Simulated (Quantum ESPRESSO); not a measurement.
# How the valence spectrum of 1T-PbI₂ monolayer changes with photon energy

1T-PbI₂ monolayer; a = 4.555 Å in the plane. Calculated in Quantum ESPRESSO with the PBE functional (a plane-wave cutoff of 544 eV and 6 × 6 × 1 k-points). Each shell's density of states is weighted with its atomic cross section and its angular factor (linearly polarised light, analyser at 0°) and broadened (Gaussian of 0.6 eV, Lorentzian of 0.2 eV growing by 0.05 eV per eV of depth). Atoms further below the surface count less.

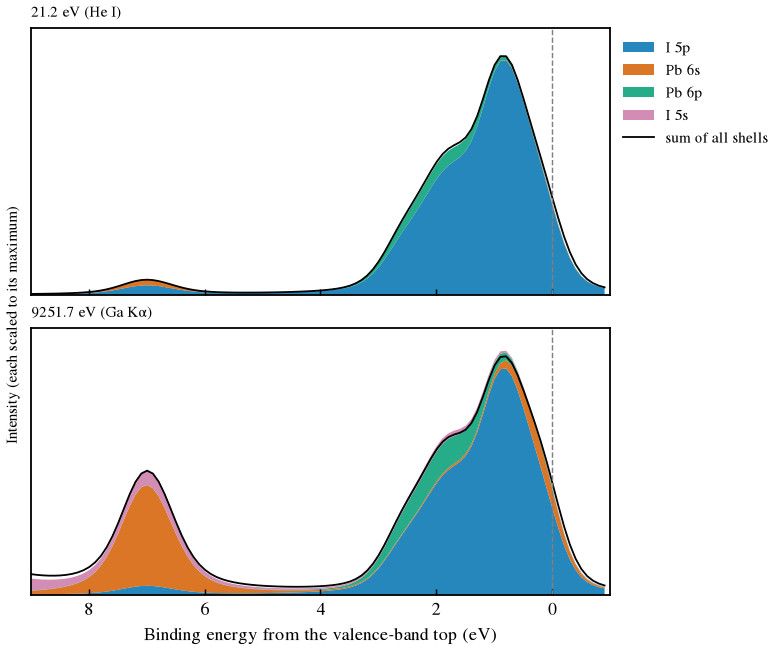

At 21.2 eV the plotted intensity is almost purely I 5p (93 %). At 9251.7 eV the plotted intensity is mostly I 5p (62 %) with Pb 6s (22 %). The share of Pb 6s grows the most on going to the higher photon energy. Between 21.2 and 9251.7 eV the cross section per electron falls by a factor of 160000 for I 5p and of 15000 for Pb 6s. Other strong lines lie outside the plot: I 5s at 11.2 eV (with 9251.7 eV photons) and Pb 5d at 15.9 eV (with 9251.7 eV photons). Measured levels of such inner shells lie deeper. Spin–orbit coupling, left out here, splits the Pb 5d line.

Kohn–Sham levels stand in for ionisation energies here, which is an approximation. Spin–orbit coupling is left out. It splits the 6p states of Pb by over 1 eV, so the real states there look different.

Wall times in the study that this comes from, which may hold more runs than are used here (PBE, PbI2, 3 atoms, k-mesh 6×6×1, cutoff 544.2 eV), all on 4 MPI ranks of Intel Xeon Platinum 8488C (Sapphire Rapids), shared host:

| program | run | wall time |
| --- | --- | --- |
| Quantum ESPRESSO's pw.x | SCF | 21 s |
| Quantum ESPRESSO's projwfc.x | projections | 1.6 s |

Each time is that of one step. Some steps read the files of earlier runs, which need not all be listed here.

[This study's Quantum ESPRESSO runs used version 7.5.]
